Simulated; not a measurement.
## ZnO (P6_3mc): S_O, q = 0

Wanted: the geometry of S_O at charge 0 in ZnO (P6_3mc), and the states that it brings. We take a cell of 72 host atoms with 1 O taken out and 1 S put in.

Method: plane-wave PAW DFT, r2SCAN; relaxation and single points of a defect supercell.

### 1. Set-up

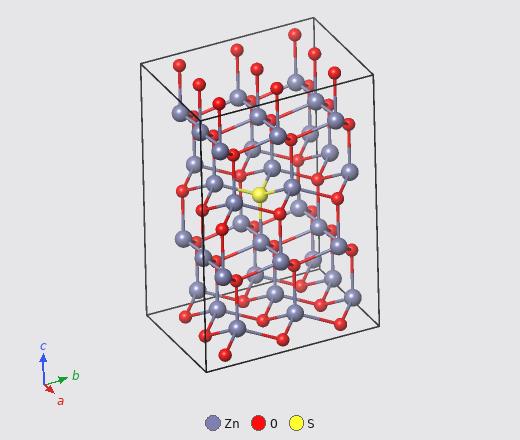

Start, viewed slightly off an axis; zinc blue, oxygen red, sulfur yellow. Some periodic images of atoms are drawn too.

The cell holds 72 atoms: 36 Zn, 35 O and 1 S. Cell: a = 9.705 Å, b = 9.705 Å, c = 10.424 Å, α = 90.0°, β = 90.0°, γ = 120.0°. It derives from ZnO (space group P6_3mc). Nearest the centre at fractional (0.556, 0.444, 0.440): S35 at 0.00 Å, Zn30 at 1.97 Å, Zn62 at 1.97 Å, Zn38 at 1.97 Å, Zn33 at 1.98 Å, O32 at 3.21 Å, O28 at 3.21 Å, O64 at 3.21 Å.

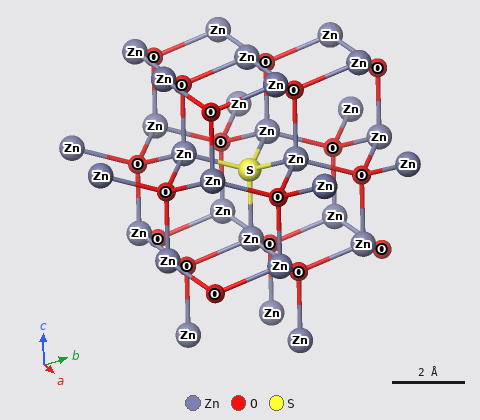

The atoms within 5 Å of the centre.

Known beforehand: the electronic dielectric constant, (5.30, 5.30, 5.34), and the static one, (10.07, 10.07, 10.93), from a response run on this crystal (DFPT, PBEsol) at that run's own cell.

The cell's shortest repeat is 9.7 Å.

### 2. Geometry, r2SCAN

Each atom starts 0.05 Å or so off its site in a random direction: a symmetric start keeps its symmetry, and would miss off-centre moves and Jahn–Teller distortions. Forces are taken at one point at (¼, ¼, ¼).

q0.relax/input.yaml

```yaml
crystal:
  lattice:
    - [9.70468648, 0.0, 0.0]
    - [-4.85234324, 8.40450503, 0.0]
    - [0.0, 0.0, 10.424417]
  atoms:
    - { symbol: Zn, position: [0.22222222, 0.11111111, 0.25020876] }
    - { symbol: Zn, position: [0.11111111, 0.22222222, 0.00020876] }
    - { symbol: O, position: [0.22222222, 0.11111111, 0.43994624] }
    - { symbol: O, position: [0.11111111, 0.22222222, 0.18994624] }
    - { symbol: Zn, position: [0.22222222, 0.11111111, 0.75020876] }
    - { symbol: Zn, position: [0.11111111, 0.22222222, 0.50020876] }
    - { symbol: O, position: [0.22222222, 0.11111111, 0.93994624] }
    - { symbol: O, position: [0.11111111, 0.22222222, 0.68994624] }
    - { symbol: Zn, position: [0.22222222, 0.44444444, 0.25020876] }
    - { symbol: Zn, position: [0.11111111, 0.55555556, 0.00020876] }
    - { symbol: O, position: [0.22222222, 0.44444444, 0.43994624] }
    - { symbol: O, position: [0.11111111, 0.55555556, 0.18994624] }
    - { symbol: Zn, position: [0.22222222, 0.44444444, 0.75020876] }
    - { symbol: Zn, position: [0.11111111, 0.55555556, 0.50020876] }
    - { symbol: O, position: [0.22222222, 0.44444444, 0.93994624] }
    - { symbol: O, position: [0.11111111, 0.55555556, 0.68994624] }
    - { symbol: Zn, position: [0.22222222, 0.77777778, 0.25020876] }
    - { symbol: Zn, position: [0.11111111, 0.88888889, 0.00020876] }
    - { symbol: O, position: [0.22222222, 0.77777778, 0.43994624] }
    - { symbol: O, position: [0.11111111, 0.88888889, 0.18994624] }
    - { symbol: Zn, position: [0.22222222, 0.77777778, 0.75020876] }
    - { symbol: Zn, position: [0.11111111, 0.88888889, 0.50020876] }
    - { symbol: O, position: [0.22222222, 0.77777778, 0.93994624] }
    - { symbol: O, position: [0.11111111, 0.88888889, 0.68994624] }
    - { symbol: Zn, position: [0.55555556, 0.11111111, 0.25020876] }
    - { symbol: Zn, position: [0.44444444, 0.22222222, 0.00020876] }
    - { symbol: O, position: [0.55555556, 0.11111111, 0.43994624] }
    - { symbol: O, position: [0.44444444, 0.22222222, 0.18994624] }
    - { symbol: Zn, position: [0.55555556, 0.11111111, 0.75020876] }
    - { symbol: Zn, position: [0.44444444, 0.22222222, 0.50020876] }
    - { symbol: O, position: [0.55555556, 0.11111111, 0.93994624] }
    - { symbol: O, position: [0.44444444, 0.22222222, 0.68994624] }
    - { symbol: Zn, position: [0.55555556, 0.44444444, 0.25020876] }
    - { symbol: Zn, position: [0.44444444, 0.55555556, 0.00020876] }
    - { symbol: S, position: [0.55555556, 0.44444444, 0.43994624] }
    - { symbol: O, position: [0.44444444, 0.55555556, 0.18994624] }
    - { symbol: Zn, position: [0.55555556, 0.44444444, 0.75020876] }
    - { symbol: Zn, position: [0.44444444, 0.55555556, 0.50020876] }
    - { symbol: O, position: [0.55555556, 0.44444444, 0.93994624] }
    - { symbol: O, position: [0.44444444, 0.55555556, 0.68994624] }
    - { symbol: Zn, position: [0.55555556, 0.77777778, 0.25020876] }
    - { symbol: Zn, position: [0.44444444, 0.88888889, 0.00020876] }
    - { symbol: O, position: [0.55555556, 0.77777778, 0.43994624] }
    - { symbol: O, position: [0.44444444, 0.88888889, 0.18994624] }
    - { symbol: Zn, position: [0.55555556, 0.77777778, 0.75020876] }
    - { symbol: Zn, position: [0.44444444, 0.88888889, 0.50020876] }
    - { symbol: O, position: [0.55555556, 0.77777778, 0.93994624] }
    - { symbol: O, position: [0.44444444, 0.88888889, 0.68994624] }
    - { symbol: Zn, position: [0.88888889, 0.11111111, 0.25020876] }
    - { symbol: Zn, position: [0.77777778, 0.22222222, 0.00020876] }
    - { symbol: O, position: [0.88888889, 0.11111111, 0.43994624] }
    - { symbol: O, position: [0.77777778, 0.22222222, 0.18994624] }
    - { symbol: Zn, position: [0.88888889, 0.11111111, 0.75020876] }
    - { symbol: Zn, position: [0.77777778, 0.22222222, 0.50020876] }
    - { symbol: O, position: [0.88888889, 0.11111111, 0.93994624] }
    - { symbol: O, position: [0.77777778, 0.22222222, 0.68994624] }
    - { symbol: Zn, position: [0.88888889, 0.44444444, 0.25020876] }
    - { symbol: Zn, position: [0.77777778, 0.55555556, 0.00020876] }
    - { symbol: O, position: [0.88888889, 0.44444444, 0.43994624] }
    - { symbol: O, position: [0.77777778, 0.55555556, 0.18994624] }
    - { symbol: Zn, position: [0.88888889, 0.44444444, 0.75020876] }
    - { symbol: Zn, position: [0.77777778, 0.55555556, 0.50020876] }
    - { symbol: O, position: [0.88888889, 0.44444444, 0.93994624] }
    - { symbol: O, position: [0.77777778, 0.55555556, 0.68994624] }
    - { symbol: Zn, position: [0.88888889, 0.77777778, 0.25020876] }
    - { symbol: Zn, position: [0.77777778, 0.88888889, 0.00020876] }
    - { symbol: O, position: [0.88888889, 0.77777778, 0.43994624] }
    - { symbol: O, position: [0.77777778, 0.88888889, 0.18994624] }
    - { symbol: Zn, position: [0.88888889, 0.77777778, 0.75020876] }
    - { symbol: Zn, position: [0.77777778, 0.88888889, 0.50020876] }
    - { symbol: O, position: [0.88888889, 0.77777778, 0.93994624] }
    - { symbol: O, position: [0.77777778, 0.88888889, 0.68994624] }
  host:
    repeats: [3, 3, 2]
    atoms:
      - { symbol: Zn, position: [0.66666667, 0.33333333, 0.50041752] }
      - { symbol: Zn, position: [0.33333333, 0.66666667, 0.00041752] }
      - { symbol: O, position: [0.66666667, 0.33333333, 0.87989248] }
      - { symbol: O, position: [0.33333333, 0.66666667, 0.37989248] }
basis:
  ecutwfc: 500
  xc_grid: 2
hamiltonian:
  xc: r2scan
  pseudopotentials: { kind: paw, paw: { folder: soft_1 } }
kpoints:
  mp_grid: { grid: [1, 1, 1], shift: [0.25, 0.25, 0.25] }
scf:
  occupations: { method: fixed }
  max_iter: 80
output:
  forces: true
  charged_corrections:
    epsilon: [5.3, 5.3, 5.34]
    static_epsilon: [10.07, 10.07, 10.93]
    defect_position: [0.555556, 0.444444, 0.439946]
relax:
  f_tol: 0.02
  max_steps: 80
  random_displacement: { amplitude: 0.05, seed: 5577 }
checkpoint:
  write: "../q0.relax.run"
  compress: false
  write_wavefunctions: true
  write_every: 100000
```

Started as:

```console
> dft run input.yaml --threads 4 --pin off --max-ram 15073MiB --backend cpu --events-out ev --progress --plain --runs-dir out
```

Numbers of over 12 decimals in the logs are rounded to 6 here.

Output:

```text
[... repeated set-up lines and file paths are left out, and long positions are rounded to six places ...]
Engine: dft, aarch64-unknown-linux-gnu
Pseudopotentials: kind: paw
Pseudopotential: Zn, paw, valence charge 12, recommended cutoff 500 eV (meta_gga), soft_1/Zn.paw
Pseudopotential: O, paw, valence charge 6, recommended cutoff 500 eV (meta_gga), soft_1/O.paw
Pseudopotential: S, paw, valence charge 6, recommended cutoff 500 eV (meta_gga), soft_1/S.paw
Functional definition: r2SCAN
  parameter k0 = 0.174
  parameter k1 = 0.065
  parameter a1 = 4.9479
  exchange = r2scan_x(k0 = k0, k1 = k1, a1 = a1)
  correlation = r2scan_c
Crystal: 72 atoms, lattice volume = 850.248 Å³
Basis set: ecut = 500 eV, 21561 PW (Γ), exchange–correlation on 144×144×160 points (8 copies of the dense FFT grid, shifted against one another)
Bands: 396, of which v1, the nominal top of the filled ones, is band 324 counted from 1 (323 counted from 0)
Symmetry: 1 space group operations
k-points: 1
Non-local potential: Zn, projectors of the file, l = 0: 2, l = 1: 2, l = 2: 3, l = 3: 1
Non-local potential: O, projectors of the file, l = 0: 2, l = 1: 2, l = 2: 1
Non-local potential: S, projectors of the file, l = 0: 2, l = 1: 2, l = 2: 1
PAW form: soft (Blöchl's): semilocal exchange-correlation on the pseudo side does not see the compensation charge
PAW frozen core: Zn, regenerated for the run's functional (the file was generated under x = pbe(κ = 0.804, μ = 0.219515), c = pbe(β = 0.066725))
PAW frozen core: O, regenerated for the run's functional (the file was generated under x = pbe(κ = 0.804, μ = 0.219515), c = pbe(β = 0.066725))
PAW frozen core: S, regenerated for the run's functional (the file was generated under x = pbe(κ = 0.804, μ = 0.219515), c = pbe(β = 0.066725))
PAW one-centre angular grid: Zn, 590 points (default); XC on 160 Gauss nodes
PAW one-centre angular grid: O, 302 points (default); XC on 160 Gauss nodes
PAW one-centre angular grid: S, 302 points (default); XC on 160 Gauss nodes
Initial density: superposition of atomic densities (chi_scale 0.1, normalization cell, long waves kept (reshape's long-wave potential 0.30 eV rms))
Initial wavefunctions: pseudopotential atomic-orbital guess
Functional: x = r2scan, c = r2scan; τ floored in thin density (d = 2e-4 eV/Å³)
SCF iter   1: F=—  HF=-140570.269506 eV  |F-HF|=—  |Δ(HF+E_count)|=         —  Δρ=1.22e-1  dr2=6.95e1  dr2_τ=1.58e0  ethr=3.10e-3  ⟨swp⟩=5.0  Hψ=1445  notcnv=0  defer=69
preconditioner: auto → Resta (q_TF=auto, 2.608 Å⁻¹)  ε∞=5.8  [insulator: Δε(μ)=3.192 eV  Ē_g=14.792 eV  n_scr=242 (ndim 8)  ℏωp=32.4 eV  f_vac=0.000  ε∞_Penn≈5.8]
SCF iter   2: F=—  HF=-140553.405941 eV  |F-HF|=—  |Δ(HF+E_count)|=    1.69e1  Δρ=3.03e-2  dr2=7.77e0  dr2_τ=3.09e-1  ethr=3.10e-3  ⟨swp⟩=3.0  Hψ=730  notcnv=0  defer=69
SCF iter   3: F=—  HF=-140552.439280 eV  |F-HF|=—  |Δ(HF+E_count)|=   9.67e-1  Δρ=2.15e-2  dr2=3.51e0  dr2_τ=6.97e-2  ethr=1.20e-3  ⟨swp⟩=2.0  Hψ=723  notcnv=0  defer=69
SCF iter   4: F=—  HF=-140552.315093 eV  |F-HF|=—  |Δ(HF+E_count)|=   1.24e-1  Δρ=8.55e-3  dr2=3.27e-1  dr2_τ=1.14e-2  ethr=5.42e-4  ⟨swp⟩=3.0  Hψ=624  notcnv=0  defer=70
SCF iter   5: F=—  HF=-140552.515625 eV  |F-HF|=—  |Δ(HF+E_count)|=   2.01e-1  Δρ=4.64e-3  dr2=1.46e-1  dr2_τ=8.53e-3  ethr=5.04e-5  ⟨swp⟩=3.0  Hψ=725  notcnv=0  defer=70
SCF iter   6: F=—  HF=-140552.462247 eV  |F-HF|=—  |Δ(HF+E_count)|=   5.34e-2  Δρ=1.67e-3  dr2=1.35e-2  dr2_τ=1.59e-4  ethr=2.25e-5  ⟨swp⟩=3.0  Hψ=651  notcnv=0  defer=70
SCF iter   7: F=—  HF=-140552.466601 eV  |F-HF|=—  |Δ(HF+E_count)|=   4.35e-3  Δρ=7.78e-4  dr2=3.30e-3  dr2_τ=2.92e-4  ethr=2.08e-6  ⟨swp⟩=3.0  Hψ=758  notcnv=0  defer=70
SCF iter   8: F=—  HF=-140552.466708 eV  |F-HF|=—  |Δ(HF+E_count)|=   1.07e-4  Δρ=3.40e-4  dr2=6.34e-4  dr2_τ=1.15e-5  ethr=5.09e-7  ⟨swp⟩=4.0  Hψ=835  notcnv=0  defer=70
SCF iter   9: F=—  HF=-140552.466722 eV  |F-HF|=—  |Δ(HF+E_count)|=   1.37e-5  Δρ=6.05e-5  dr2=3.06e-5  dr2_τ=1.74e-6  ethr=9.78e-8  ⟨swp⟩=2.0  Hψ=652  notcnv=0  defer=70
SCF iter  10: F=—  HF=-140552.466727 eV  |F-HF|=—  |Δ(HF+E_count)|=   5.10e-6  Δρ=4.34e-5  dr2=1.04e-5  dr2_τ=7.73e-7  ethr=1.54e-9  ⟨swp⟩=6.0  Hψ=1544  notcnv=0
SCF iter  11: F=-140552.466722 eV  HF=-140552.466724 eV  |F-HF|=1.54e-6  |Δ(HF+E_count)|=   2.84e-6  Δρ=1.82e-5  dr2=1.78e-6  dr2_τ=8.16e-8  ethr=1.54e-9  ⟨swp⟩=4.0  Hψ=1337  notcnv=0
SCF 1 converged in 11 iterations: F = -140552.466722 eV  dr2 = 1.78e-6
  greatest PAW one-centre occupation: 0.987 electrons in one spin orbital (limit 2), on the Zn atom at site 12 (counted from 0), in its partial waves of l = 2
relax step   1: F+E_penalty+E_count = -140552.46672228 eV  Δ(F+E_penalty+E_count) = +0.000e0 eV  max|allowed force component| = 6.250e0 eV/Å  Δτ_max = 0.0000 Å  (11 SCF iters, dr2 threshold 1.00e-5 eV, accepted)
[... the SCF cycles and remarks between the steps are left out from here to the last step ...]
relax step   2: F+E_penalty+E_count = -140555.06352662 eV  Δ(F+E_penalty+E_count) = -2.597e0 eV  max|allowed force component| = 1.799e0 eV/Å  Δτ_max = 0.1781 Å  (8 SCF iters, dr2 threshold 1.00e-4 eV, accepted)
relax step   3: F+E_penalty+E_count = -140555.80506676 eV  Δ(F+E_penalty+E_count) = -7.415e-1 eV  max|allowed force component| = 1.136e-1 eV/Å  Δτ_max = 0.1286 Å  (7 SCF iters, dr2 threshold 1.00e-4 eV, accepted)
relax step   4: F+E_penalty+E_count = -140555.80851620 eV  Δ(F+E_penalty+E_count) = -3.449e-3 eV  max|allowed force component| = 3.110e-2 eV/Å  Δτ_max = 0.0111 Å  (7 SCF iters, dr2 threshold 8.07e-7 eV, accepted)
relax step   5: F+E_penalty+E_count = -140555.80649179 eV  Δ(F+E_penalty+E_count) = +2.024e-3 eV  max|allowed force component| = 3.127e-2 eV/Å  Δτ_max = 0.0103 Å  (7 SCF iters, rejected (line search))
SCF iter   1: F=—  HF=-140555.796987 eV  |F-HF|=—  |Δ(HF+E_count)|=         —  Δρ=1.66e-3  dr2=1.04e-2  dr2_τ=5.41e-2  ethr=1.59e-5  ⟨swp⟩=5.0  Hψ=899  notcnv=0  defer=70
SCF iter   2: F=—  HF=-140555.808241 eV  |F-HF|=—  |Δ(HF+E_count)|=   1.13e-2  Δρ=8.83e-4  dr2=2.41e-3  dr2_τ=6.90e-5  ethr=1.60e-6  ⟨swp⟩=3.0  Hψ=759  notcnv=0  defer=70
SCF iter   3: F=—  HF=-140555.808276 eV  |F-HF|=—  |Δ(HF+E_count)|=   3.44e-5  Δρ=1.54e-4  dr2=9.13e-5  dr2_τ=1.42e-5  ethr=3.71e-7  ⟨swp⟩=2.0  Hψ=619  notcnv=0  defer=70
SCF iter   4: F=—  HF=-140555.809003 eV  |F-HF|=—  |Δ(HF+E_count)|=   7.28e-4  Δρ=5.83e-5  dr2=1.60e-5  dr2_τ=9.18e-7  ethr=1.41e-8  ⟨swp⟩=3.0  Hψ=655  notcnv=0  defer=66
SCF iter   5: F=—  HF=-140555.809000 eV  |F-HF|=—  |Δ(HF+E_count)|=   3.20e-6  Δρ=2.18e-5  dr2=2.70e-6  dr2_τ=1.30e-7  ethr=2.47e-9  ⟨swp⟩=3.0  Hψ=625  notcnv=0  defer=66
SCF iter   6: F=—  HF=-140555.809002 eV  |F-HF|=—  |Δ(HF+E_count)|=   1.55e-6  Δρ=1.04e-5  dr2=7.01e-7  dr2_τ=6.54e-8  ethr=4.17e-10  ⟨swp⟩=3.0  Hψ=655  notcnv=0  defer=66
SCF iter   7: F=-140555.809002 eV  HF=-140555.809002 eV  |F-HF|=6.05e-9  |Δ(HF+E_count)|=   6.36e-8  Δρ=2.19e-6  dr2=3.52e-8  dr2_τ=1.89e-9  ethr=1.54e-11  ⟨swp⟩=3.0  Hψ=1554  notcnv=0
SCF 6 converged in 7 iterations: F = -140555.809002 eV  dr2 = 3.52e-8
relax step   6: F+E_penalty+E_count = -140555.80900172 eV  Δ(F+E_penalty+E_count) = -4.855e-4 eV  max|allowed force component| = 6.128e-3 eV/Å  Δτ_max = 0.0049 Å  (7 SCF iters, accepted)
NSCF: frozen V_eff on 1 k-points
the band table was solved once a step of the walk had ended and its energy, with any forces and stress, was formed, with the checks that follow a solve (1560 applications of the Hamiltonian). They found nothing against the state; [...]
iter 1 solved again at ethr=5.45e-12 eV; its pass at ethr=3.10e-3 eV (dr2=3.53e-8 eV) is discarded
SCF iter   1: F=—  HF=-140555.809002 eV  |F-HF|=—  |Δ(HF+E_count)|=         —  Δρ=2.19e-6  dr2=3.52e-8  dr2_τ=1.90e-9  ethr=5.45e-12  ⟨swp⟩=2.0  Hψ=1408  notcnv=0
SCF iter   2: F=-140555.809002 eV  HF=-140555.809002 eV  |F-HF|=3.09e-9  |Δ(HF+E_count)|=   8.27e-9  Δρ=1.29e-6  dr2=1.47e-8  dr2_τ=2.86e-10  ethr=5.44e-12  ⟨swp⟩=3.0  Hψ=1012  notcnv=0
SCF 7 converged in 2 iterations: F = -140555.809002 eV  dr2 = 1.47e-8
NSCF: frozen V_eff on 1 k-points
the band table was solved once a step of the walk had ended and its energy, with any forces and stress, was formed, with the checks that follow a solve (1120 applications of the Hamiltonian). They found nothing against the state; [...]
SCF converged after 2 iterations
Free energy (F): -140555.809002 eV
Harris-Foulkes:  -140555.809002 eV  (|F-HF|=3.09e-9)
Internal energy: -140555.809002 eV  (E = F + TS)
E sigma→0 (E₀):  -140555.809002 eV
Fermi energy:    6.960892 eV
--- Per-component energies (eV) ---
  E_band       = 947.039814
  E_kinetic    = 11292.288280
  E_local      = -79978.406967  (includes V_loc(G=0)·N_el)
  E_nonlocal   = 31793.077751
  E_hartree    = 30214.704857
  E_xc         = -5064.501881
  E_vxc        = -5481.784000  (∫ρ·V_xc dr)
  E_paw        = -75457.076811  (= ΣΔE_a)
  E_vpaw       = -17428.604023  (= ΣTr[D̂ρ^β])
  E_aug_tail   = 0.011336  (compensation charges beyond the density's cutoff)
  E_vtau       = 321.052947  (kinetic-family band-sum trace: ∫τ·v_τ [+ j·A + Jᵃ·Aᵃ] dr)
  E_ewald      = -53348.103653
  E_core_change = -7.801913  (= ΣΔE_core)
  E_smearing   = -0.000000  (= −TS)
  E_closure    = 0.000000  (closes the sum)
  Σ components = -140555.809002   (vs F -140555.809002, Δ=0.00e0)
--- Forces (eV/Å), atoms counted from 1 ---
  atom   1  Zn     0.00388659     0.00421173    -0.00232163
  atom   2  Zn    -0.00185588     0.00181588     0.00113479
  [... 25 atoms left out ...]
  atom  28  O     -0.00182660    -0.00260308    -0.00095316
  [... 1 atom left out ...]
  atom  30  Zn     0.00006088     0.00218547    -0.00148753
  [... 1 atom left out ...]
  atom  32  O      0.00100115     0.00095360     0.00540165
  atom  33  Zn    -0.00015194     0.00323777    -0.00107524
  [... 1 atom left out ...]
  atom  35  S     -0.00057587    -0.00097780     0.00224211
  [... 2 atoms left out ...]
  atom  38  Zn     0.00461088    -0.00033918    -0.00497583
  [... 1 atom left out ...]
  atom  40  O      0.00105004    -0.00084225     0.00398171
  [... 19 atoms left out ...]
  atom  60  O     -0.00088164     0.00133990    -0.00034149
  [... 1 atom left out ...]
  atom  62  Zn    -0.00282125    -0.00176080    -0.00054094
  [... 1 atom left out ...]
  atom  64  O     -0.00107812    -0.00038775     0.00405012
  [... 8 atoms left out ...]
  max |Σ_I F_I| component: 1.15e-2 eV/Å
--- Band table (eV) ---
  k-point 0: bands = ["-11.9994", "-11.8814", "-11.8602", "-11.8135", [... 388 left out ...] "17.5942", "17.6716", "17.8775", "17.9214"]
--- Relaxed structure (6 steps of the walk, 5 accepted, 0 SCFs on fresh bases) ---
  F+E_penalty+E_count = -140555.80900172 eV   max|allowed force component| = 6.128e-3 eV/Å
  atoms:
    - { symbol: Zn, position: [0.224126, 0.111287, 0.249561] }
    - { symbol: Zn, position: [0.109489, 0.221566, 0.002426] }
    [... 25 atoms left out ...]
    - { symbol: O, position: [0.441668, 0.216248, 0.180205] }
    [... 1 atom left out ...]
    - { symbol: Zn, position: [0.431017, 0.196033, 0.509660] }
    [... 1 atom left out ...]
    - { symbol: O, position: [0.441709, 0.216356, 0.697336] }
    - { symbol: Zn, position: [0.555564, 0.443827, 0.220765] }
    [... 1 atom left out ...]
    - { symbol: S, position: [0.554923, 0.444467, 0.436452] }
    [... 2 atoms left out ...]
    - { symbol: Zn, position: [0.430623, 0.568747, 0.509776] }
    [... 1 atom left out ...]
    - { symbol: O, position: [0.441596, 0.557811, 0.697341] }
    [... 19 atoms left out ...]
    - { symbol: O, position: [0.783183, 0.557838, 0.180150] }
    [... 1 atom left out ...]
    - { symbol: Zn, position: [0.803388, 0.568431, 0.509593] }
    [... 1 atom left out ...]
    - { symbol: O, position: [0.783030, 0.557714, 0.697291] }
    [... 8 atoms left out ...]
```

Wall time 3.7 min (4 threads of Arm Neoverse V2, shared host); peak memory 2.8 GiB; 14 min of CPU time.

(Continued in part 2 of 2.)

[Logs are printed without paths, hosts, clocks, repeated set-up lines and the standing remarks that a program may print on its own settings, such as how far it seeks lower states.]

[Hosts, paths, dates, database ids (printed as entryN), source tags and the programs' standing remarks are cut or masked in the printed files.]

[A defect's name tells the site on which it was built; relaxed atoms can leave that site.]

[For some hosts the program warned that the k-mesh of the response run may be too coarse for force constants and the static dielectric constant; such warnings are not shown here.]
